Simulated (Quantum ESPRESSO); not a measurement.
# Bands by layer and vacuum level of monolayer AlClO, part 4 of 7

Wanted: the bands by layer, the work function or ionisation potential, and valence spectra of monolayer AlClO.

Quantum ESPRESSO 7.5; DFT, PBEsol, plane waves, ultrasoft GBRV pseudopotentials, scalar-relativistic.

So far, gap on the k-mesh (eV): step 2 (the crystal that the slab is cut from) 3.41.

### Step 6. Projected DOS and spectra

projwfc.x splits the states by atom and shell, which the spectra need, since each shell has its own cross section.

The input, projwfc.in:

```
&projwfc
  prefix = 'pes'
  outdir = './tmp'
  filpdos = 'pes'
  ngauss = 0
  degauss = 0.00882
  DeltaE = 0.05
  Emin = -29.68
  Emax = 12.32
/
```

Command:

```console
$ OMP_NUM_THREADS=1 mpirun -n 4 projwfc.x -in projwfc.in > projwfc.out
```

Log:

```text
[banner, memory and clock lines left out]
Program PROJWFC v.7.5 starts

          URL

     ./tmp/pes.save/

     IMPORTANT: XC functional enforced from input :
     Exchange-correlation= PBESOL
                           (   1   4  10   8   0   0   0)
     Any further DFT definition will be discarded
     Please, verify this is what you really want

     negative rho (up, down):  3.113E-02 0.000E+00

     Gaussian broadening (read from input): ngauss,degauss=   0    0.008820

     Calling projwave ....
     one sub-group per band group will be used

     linear algebra parallelized on   4 procs

  Problem Sizes
  natomwfc =           24
  nx       =           12
  nbnd     =           24
  nkstot   =           25
  npwx     =         1632
  nkb      =           80

     Atomic states used for projection
     (read from pseudopotential files):

     state #   1: atom   1 (Cl ), wfc  1 (l=0 m= 1)
     state #   2: atom   1 (Cl ), wfc  2 (l=1 m= 1)
     state #   3: atom   1 (Cl ), wfc  2 (l=1 m= 2)
     state #   4: atom   1 (Cl ), wfc  2 (l=1 m= 3)
     state #   5: atom   2 (Al ), wfc  1 (l=0 m= 1)
     state #   6: atom   2 (Al ), wfc  2 (l=1 m= 1)
     state #   7: atom   2 (Al ), wfc  2 (l=1 m= 2)
     state #   8: atom   2 (Al ), wfc  2 (l=1 m= 3)
     state #   9: atom   3 (O  ), wfc  1 (l=0 m= 1)
     state #  10: atom   3 (O  ), wfc  2 (l=1 m= 1)
     state #  11: atom   3 (O  ), wfc  2 (l=1 m= 2)
     state #  12: atom   3 (O  ), wfc  2 (l=1 m= 3)
     state #  13: atom   4 (O  ), wfc  1 (l=0 m= 1)
     state #  14: atom   4 (O  ), wfc  2 (l=1 m= 1)
     state #  15: atom   4 (O  ), wfc  2 (l=1 m= 2)
     state #  16: atom   4 (O  ), wfc  2 (l=1 m= 3)
     state #  17: atom   5 (Al ), wfc  1 (l=0 m= 1)
     state #  18: atom   5 (Al ), wfc  2 (l=1 m= 1)
     state #  19: atom   5 (Al ), wfc  2 (l=1 m= 2)
     state #  20: atom   5 (Al ), wfc  2 (l=1 m= 3)
     state #  21: atom   6 (Cl ), wfc  1 (l=0 m= 1)
     state #  22: atom   6 (Cl ), wfc  2 (l=1 m= 1)
     state #  23: atom   6 (Cl ), wfc  2 (l=1 m= 2)
     state #  24: atom   6 (Cl ), wfc  2 (l=1 m= 3)

 k =   0.0000000000  0.0000000000  0.0000000000
==== e(   1) =   -22.22282 eV ====
     psi = 0.302*[#   9]+0.302*[#  13]+0.132*[#   5]+0.132*[#  17]+0.057*[#   6]
          +0.057*[#  18]+0.004*[#   1]+0.004*[#  21]+0.002*[#  10]+0.002*[#  14]
          +0.002*[#   2]+0.002*[#  22]
    |psi|^2 = 0.997
==== e(   2) =   -19.44210 eV ====
     psi = 0.477*[#   9]+0.477*[#  13]+0.019*[#   6]+0.019*[#  18]+0.001*[#   5]
          +0.001*[#  17]
    |psi|^2 = 0.995
==== e(   3) =   -17.11626 eV ====
     psi = 0.360*[#   1]+0.360*[#  21]+0.101*[#   6]+0.101*[#  18]+0.026*[#   5]
          +0.026*[#  17]+0.007*[#   9]+0.007*[#  13]+0.003*[#  10]+0.003*[#  14]
          +0.002*[#   2]+0.002*[#  22]
    |psi|^2 = 0.998
==== e(   4) =   -16.93537 eV ====
     psi = 0.397*[#   1]+0.397*[#  21]+0.058*[#   6]+0.058*[#  18]+0.033*[#   5]
          +0.033*[#  17]+0.009*[#   9]+0.009*[#  13]+0.002*[#   2]+0.002*[#  22]

    |psi|^2 = 0.998
==== e(   5) =    -9.16306 eV ====
     psi = 0.381*[#  12]+0.381*[#  16]+0.112*[#   8]+0.112*[#  20]+0.004*[#   4]
          +0.004*[#  24]
    |psi|^2 = 0.995
==== e(   6) =    -8.23853 eV ====
     psi = 0.224*[#  10]+0.224*[#  14]+0.149*[#   2]+0.149*[#  22]+0.066*[#   5]
          +0.066*[#  17]+0.041*[#   1]+0.041*[#  21]+0.010*[#   6]+0.010*[#  18]
          +0.002*[#   9]+0.002*[#  13]
    |psi|^2 = 0.983
==== e(   7) =    -7.08934 eV ====
     psi = 0.415*[#  11]+0.415*[#  15]+0.075*[#   7]+0.075*[#  19]+0.006*[#   3]
          +0.006*[#  23]
    |psi|^2 = 0.994
==== e(   8) =    -6.04580 eV ====
     psi = 0.301*[#   2]+0.301*[#  22]+0.121*[#  10]+0.121*[#  14]+0.033*[#   9]
          +0.033*[#  13]+0.023*[#   5]+0.023*[#  17]+0.008*[#   1]+0.008*[#  21]
          +0.003*[#   6]+0.003*[#  18]
    |psi|^2 = 0.979
==== e(   9) =    -5.50214 eV ====
     psi = 0.331*[#  10]+0.331*[#  14]+0.124*[#   2]+0.124*[#  22]+0.019*[#   6]
          +0.019*[#  18]+0.011*[#   1]+0.011*[#  21]+0.008*[#   5]+0.008*[#  17]

    |psi|^2 = 0.989
==== e(  10) =    -5.21216 eV ====
     psi = 0.382*[#  12]+0.382*[#  16]+0.062*[#   8]+0.062*[#  20]+0.055*[#   4]
          +0.055*[#  24]
    |psi|^2 = 0.998
==== e(  11) =    -4.04040 eV ====
     psi = 0.307*[#   2]+0.307*[#  22]+0.187*[#  10]+0.187*[#  14]
    |psi|^2 = 0.990
==== e(  12) =    -4.02335 eV ====
     psi = 0.411*[#  11]+0.411*[#  15]+0.080*[#   3]+0.080*[#  23]+0.003*[#   7]
          +0.003*[#  19]
    |psi|^2 = 0.987
==== e(  13) =    -3.65241 eV ====
     psi = 0.478*[#   4]+0.478*[#  24]+0.012*[#  12]+0.012*[#  16]+0.006*[#   8]
          +0.006*[#  20]
    |psi|^2 = 0.992
==== e(  14) =    -3.58526 eV ====
     psi = 0.420*[#   4]+0.420*[#  24]+0.072*[#  12]+0.072*[#  16]+0.004*[#   8]
          +0.004*[#  20]
    |psi|^2 = 0.993
==== e(  15) =    -3.41900 eV ====
     psi = 0.386*[#   3]+0.386*[#  23]+0.084*[#  11]+0.084*[#  15]+0.028*[#   7]
          +0.028*[#  19]
    |psi|^2 = 0.995
==== e(  16) =    -3.39470 eV ====
     psi = 0.469*[#   3]+0.469*[#  23]+0.015*[#  11]+0.015*[#  15]+0.009*[#   7]
          +0.009*[#  19]
    |psi|^2 = 0.986
[...]
psi = 0.275*[#   5]+0.275*[#  17]+0.069*[#   9]+0.069*[#  13]+0.056*[#   2]
          +0.056*[#  22]+0.043*[#   1]+0.043*[#  21]+0.009*[#   6]+0.009*[#  18]

[...]
+0.028*[#  21]+0.019*[#   2]+0.019*[#  22]+0.016*[#   6]+0.016*[#  18]
          +0.001*[#   9]+0.001*[#  13]
[...]
+0.021*[#  21]+0.003*[#   9]+0.003*[#  13]+0.002*[#  10]+0.002*[#  14]

[...]
+0.008*[#  18]+0.003*[#   2]+0.003*[#  22]
[...]
+0.015*[#  17]+0.005*[#   9]+0.005*[#  13]+0.001*[#  10]+0.001*[#  14]

[...]
+0.007*[#  10]+0.007*[#  14]+0.007*[#  17]+0.004*[#   1]+0.004*[#  21]
          +0.002*[#   2]+0.002*[#  22]
[...]
+0.020*[#  21]+0.019*[#  10]+0.019*[#  14]+0.001*[#   5]+0.001*[#  17]

[...]
+0.005*[#  22]+0.002*[#   1]+0.002*[#  21]+0.001*[#   6]+0.001*[#  18]

[...]
k =   0.0000000000  0.1078669288  0.0000000000
[...]
+0.052*[#  18]+0.027*[#   8]+0.027*[#  20]+0.004*[#   1]+0.004*[#  21]
          +0.002*[#  10]+0.002*[#  14]+0.001*[#   2]+0.001*[#  22]
[...]
+0.016*[#  18]
[...]
+0.027*[#  17]+0.004*[#   9]+0.004*[#  13]+0.003*[#  10]+0.003*[#  14]
          +0.002*[#   2]+0.002*[#  22]
[...]
+0.031*[#  17]+0.009*[#   9]+0.009*[#  13]+0.002*[#   8]+0.002*[#  20]
[...]
+0.031*[#  19]
[...]
+0.010*[#  19]
[...]
+0.005*[#  24]
[...]
+0.003*[#  12]+0.003*[#  16]+0.001*[#   9]+0.001*[#  13]
[...]
+0.001*[#   4]+0.001*[#  24]
[...]
+0.004*[#   4]+0.004*[#  24]+0.002*[#   5]+0.002*[#  17]
[...]
+0.001*[#   2]+0.001*[#  22]
[...]
+0.002*[#   6]+0.002*[#  18]+0.001*[#  12]+0.001*[#  16]
[...]
k =   0.0000000000  0.2157338576  0.0000000000
[...]
+0.001*[#  12]+0.001*[#  16]
[...]
+0.002*[#   2]+0.002*[#  22]
[...]
+0.022*[#   8]+0.022*[#  20]+0.012*[#   9]+0.012*[#  13]
[...]
+0.006*[#   6]+0.006*[#  18]+0.006*[#  21]
[...]
+0.011*[#  13]+0.010*[#   6]+0.010*[#  18]
[...]
+0.006*[#  13]+0.003*[#  12]+0.003*[#  16]
[...]
+0.001*[#   6]+0.001*[#  18]
[...]
+0.001*[#   9]+0.001*[#  13]
[...]
+0.005*[#   2]+0.005*[#  22]+0.003*[#   6]+0.003*[#  18]
[...]
+0.010*[#  12]+0.010*[#  16]+0.001*[#   8]+0.001*[#  20]
[...]
+0.002*[#  12]+0.002*[#  16]+0.001*[#  10]+0.001*[#  14]
[...]
+0.003*[#  14]+0.001*[#   2]+0.001*[#  22]
[...]
+0.002*[#  10]+0.002*[#  14]+0.002*[#  21]
[...]
k =   0.0000000000  0.3236007863  0.0000000000
[...]
+0.002*[#   1]+0.002*[#  21]+0.002*[#  10]+0.002*[#  14]
[...]
+0.001*[#   1]+0.001*[#  21]
[...]
+0.001*[#  12]+0.001*[#  16]+0.001*[#   9]+0.001*[#  13]
[...]
+0.019*[#   9]+0.019*[#  13]+0.002*[#   8]+0.002*[#  20]
[...]
+0.010*[#  20]+0.003*[#   6]+0.003*[#  18]
[...]
+0.006*[#  21]+0.003*[#   5]+0.003*[#  17]
[...]
+0.001*[#   9]+0.001*[#  13]+0.001*[#  17]
[...]
psi = 0.472*[#  11]+0.472*[#  15]+0.020*[#   7]+0.020*[#  19]
[...]
+0.002*[#   8]+0.002*[#  20]+0.001*[#   9]+0.001*[#  13]
[...]
+0.010*[#  10]+0.010*[#  14]+0.005*[#   8]+0.005*[#  20]
[...]
k =   0.0000000000 -0.4314677151  0.0000000000
[...]
+0.002*[#   1]+0.002*[#  21]+0.002*[#  10]+0.002*[#  14]
[...]
+0.002*[#   1]+0.002*[#  21]+0.002*[#  10]+0.002*[#  14]
[...]
+0.008*[#   2]+0.008*[#  22]+0.003*[#   6]+0.003*[#  18]
[...]
+0.003*[#  21]+0.002*[#  10]+0.002*[#  14]
[...]
+0.003*[#  21]+0.002*[#  10]+0.002*[#  14]
[...]
k =   0.1250000000  0.0000000000  0.0000000000
[...]
+0.005*[#  19]+0.003*[#   5]+0.003*[#  17]
[...]
+0.006*[#  23]+0.004*[#   1]+0.004*[#  21]
[...]
k =   0.1250000000  0.1078669288  0.0000000000
[...]
k =   0.1250000000  0.2157338576  0.0000000000
[...]
k =   0.1250000000  0.3236007863  0.0000000000
[...]
k =   0.1250000000 -0.4314677151  0.0000000000
[...]
k =   0.2500000000  0.0000000000  0.0000000000
[...]
k =   0.2500000000  0.1078669288  0.0000000000
[...]
k =   0.2500000000  0.2157338576  0.0000000000
[...]
k =   0.2500000000  0.3236007863  0.0000000000
[...]
+0.003*[#   2]+0.003*[#  22]+0.001*[#   3]+0.001*[#  23]
[...]
k =   0.2500000000 -0.4314677151  0.0000000000
[...]
+0.003*[#  12]+0.003*[#  16]+0.001*[#  10]+0.001*[#  14]
[...]
+0.003*[#  12]+0.003*[#  16]+0.001*[#  10]+0.001*[#  14]
[...]
+0.002*[#   3]+0.002*[#  23]+0.002*[#   2]+0.002*[#  22]
[...]
+0.002*[#   3]+0.002*[#  23]+0.002*[#   2]+0.002*[#  22]
[...]
+0.003*[#  20]
[...]
+0.003*[#  20]
[...]
+0.002*[#   6]+0.002*[#  18]
[...]
+0.002*[#  13]+0.001*[#   5]+0.001*[#  17]
[...]
+0.002*[#  13]+0.001*[#   5]+0.001*[#  17]
[...]
+0.002*[#   6]+0.002*[#  18]
[...]
+0.002*[#   6]+0.002*[#  18]
[...]
+0.001*[#  10]+0.001*[#  14]
[...]
+0.001*[#  10]+0.001*[#  14]
[...]
+0.002*[#  11]+0.002*[#  15]
[...]
+0.002*[#  11]+0.002*[#  15]
[...]
+0.004*[#   8]+0.004*[#  20]+0.001*[#   6]+0.001*[#  18]
[...]
+0.004*[#   8]+0.004*[#  20]+0.001*[#   6]+0.001*[#  18]
[...]
+0.005*[#  17]+0.004*[#   4]+0.004*[#  24]
[...]
+0.005*[#  17]+0.004*[#   4]+0.004*[#  24]
[...]
k =   0.3750000000  0.0000000000  0.0000000000
[...]
+0.022*[#  17]+0.003*[#  11]+0.003*[#  15]
[...]
+0.001*[#  23]
[...]
+0.003*[#  23]
[...]
+0.003*[#  24]
[...]
+0.009*[#  17]+0.001*[#   1]+0.001*[#  21]
[...]
psi = 0.216*[#   3]+0.216*[#  23]+0.094*[#  11]+0.094*[#  15]+0.091*[#   5]
[...]
+0.015*[#   9]+0.015*[#  13]+0.007*[#   1]+0.007*[#  21]+0.007*[#   2]
          +0.007*[#  22]+0.004*[#   7]+0.004*[#  19]
[...]
psi = 0.205*[#   3]+0.205*[#  23]+0.129*[#  11]+0.129*[#  15]+0.065*[#   5]
          +0.065*[#  17]+0.035*[#   9]+0.035*[#  13]+0.032*[#   2]+0.032*[#  22]
          +0.014*[#   1]+0.014*[#  21]+0.010*[#   7]+0.010*[#  19]+0.003*[#   6]
          +0.003*[#  18]
    |psi|^2 = 0.988
==== e(  10) =    -6.36856 eV ====
     psi = 0.431*[#  12]+0.431*[#  16]+0.064*[#   8]+0.064*[#  20]
    |psi|^2 = 0.990
==== e(  11) =    -5.68606 eV ====
     psi = 0.157*[#   3]+0.157*[#  23]+0.116*[#   2]+0.116*[#  22]+0.101*[#  11]
          +0.101*[#  15]+0.064*[#  10]+0.064*[#  14]+0.030*[#   6]+0.030*[#  18]
          +0.014*[#   7]+0.014*[#  19]+0.013*[#   5]+0.013*[#  17]
    |psi|^2 = 0.993
==== e(  12) =    -4.94933 eV ====
     psi = 0.218*[#   2]+0.218*[#  22]+0.166*[#  11]+0.166*[#  15]+0.056*[#  10]
          +0.056*[#  14]+0.017*[#   6]+0.017*[#  18]+0.013*[#   3]+0.013*[#  23]
          +0.012*[#   7]+0.012*[#  19]+0.006*[#   1]+0.006*[#   5]+0.006*[#  17]
          +0.006*[#  21]
    |psi|^2 = 0.988
==== e(  13) =    -4.47222 eV ====
     psi = 0.247*[#  10]+0.247*[#  14]+0.164*[#   2]+0.164*[#  22]+0.068*[#   3]
          +0.068*[#  23]+0.011*[#  11]+0.011*[#  15]+0.002*[#   5]+0.002*[#  17]
          +0.001*[#   7]+0.001*[#  19]
    |psi|^2 = 0.990
==== e(  14) =    -3.97663 eV ====
     psi = 0.278*[#   2]+0.278*[#  22]+0.194*[#  10]+0.194*[#  14]+0.019*[#   3]
          +0.019*[#  23]+0.001*[#  11]+0.001*[#  15]
    |psi|^2 = 0.990
==== e(  15) =    -3.31707 eV ====
     psi = 0.491*[#   4]+0.491*[#  24]+0.003*[#   8]+0.003*[#  20]
    |psi|^2 = 0.989
==== e(  16) =    -3.23027 eV ====
     psi = 0.490*[#   4]+0.490*[#  24]+0.006*[#  12]+0.006*[#  16]+0.001*[#   8]
          +0.001*[#  20]
    |psi|^2 = 0.994
==== e(  17) =     3.75297 eV ====
     psi = 0.267*[#   5]+0.267*[#  17]+0.061*[#   3]+0.061*[#  23]+0.023*[#  11]
          +0.023*[#  15]+0.022*[#   9]+0.022*[#  13]+0.008*[#  10]+0.008*[#  14]
          +0.004*[#
```

The job ended after 1.6 s (4 MPI ranks of Intel Xeon Platinum 8488C (Sapphire Rapids), shared host; 5.9 s of CPU time).

Numbers from this step:

```
zero of energy                                 : valence-band maximum
gap from the DOS mesh                          : 5.936 eV
share of occupied states in no projected shell : 0.0076 of the occupied states in the window
```

The DOS has structure finer than the step of the table below, so its rows give means over 2 eV, whole bins alone (the curve runs from -19.4 to 9.13 eV). Peaks (eV: height): total -13.7: 4.87, -1.8: 6.46, -0.8: 9.84, 8.2: 5.64; Cl 3p -3.2: 1.95, -1.7: 3.02, -0.8: 6.66; O 2p -6.2: 2.12, -3.1: 2.06, -1.8: 3.07, -0.8: 2.88; Al 3p -13.7: 0.684, -3.2: 0.542, 8.2: 1.48, 8.6: 1.43; Al 3s -6.2: 0.459, 6.9: 1.02, 7.3: 1.37, 8.3: 1.05.

Table of DOS by E, zero at the valence-band maximum; means over each step; values in states/eV/cell:

```
E (eV)   total    Cl 3p     O 2p   Al 3p    Al 3s    Cl 3s     O 2s
   -18    1.48  0.00180   0.0107   0.312    0.103  0.00293     1.05
   -16   0.490   5.4e-5  0.00170  0.0499  0.00436   1.1e-4    0.433
   -14    1.81   0.0113  0.00531   0.238   0.0560     1.48   0.0201
   -12   0.191   9.4e-4   2.4e-4  0.0171   6.8e-4    0.170  0.00217
   -10       0        0        0       0        0        0        0
    -8  0.0170   8.7e-4   0.0118  5.0e-4  0.00372        0   9.7e-6
    -6    1.55    0.103     1.05   0.113    0.205   0.0315   0.0324
    -4    3.00    0.867     1.49   0.373    0.130   0.0570   0.0540
    -2    4.41     2.12     1.92   0.220   0.0356   0.0335   0.0260
     0    3.02     2.26    0.675  0.0432  0.00529  0.00541  0.00269
     2       0        0        0       0        0        0        0
     4       0        0        0       0        0        0        0
     6   0.382   0.0486   0.0169  0.0321    0.161   0.0146   0.0275
     8    3.91    0.280    0.132   0.916    0.672   0.0942    0.177
```

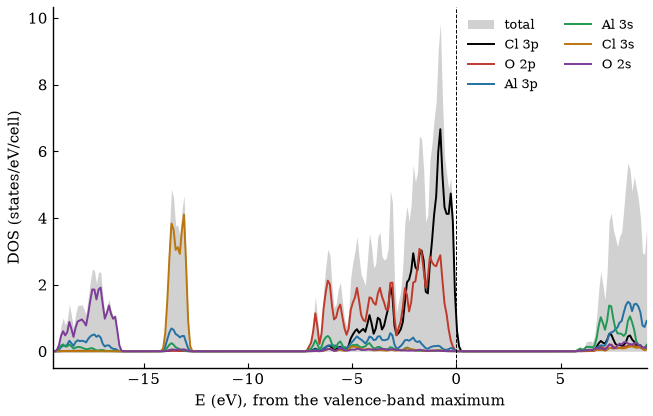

DOS, plotted against E.

This run's widths, added to any smearing of the DOS itself: Gaussian 0.3 eV, Lorentzian 0.2 eV. The intensity by binding energy, zero at the valence-band maximum; values in % of the maximum within 13 eV:

```
binding energy (eV)  21.2 eV  150 eV  1486.7 eV  5950 eV  8047.8 eV
                  0     27.1    27.3       23.5     6.97       5.30
                  2     63.3    64.2       42.3     13.6       10.9
                  4     31.3    33.4       20.2     8.17       7.04
                  6     20.6    22.3       11.5     6.28       5.81
                  8    0.590   0.697      0.571    0.356      0.335
                 10    0.209   0.388      0.637    0.530      0.518
                 12        -    1.11       3.24     3.14       3.13
                 14        -    13.8       45.0     44.7       44.6
                 16        -    3.97       7.16     4.33       3.95
                 18        -    18.2       31.4     17.8       16.0
```

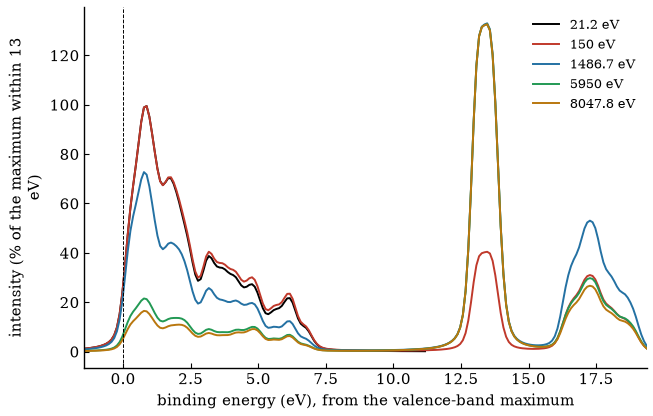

Intensity, plotted against binding energy.

(Continued in part 5 of 7.)

[Logs are printed without paths, hosts, clocks, repeated set-up lines and the standing remarks that a program may print on its own settings, such as how far it seeks lower states.]

[Hosts, paths, dates, database ids (printed as entryN), source tags and the programs' standing remarks are cut or masked in the printed files.]

[Maps of the electrostatic potential energy from the unnamed code leave out the sawtooth potential of an applied field or a dipole correction, so their vacuum need not be flat; work functions include it.]
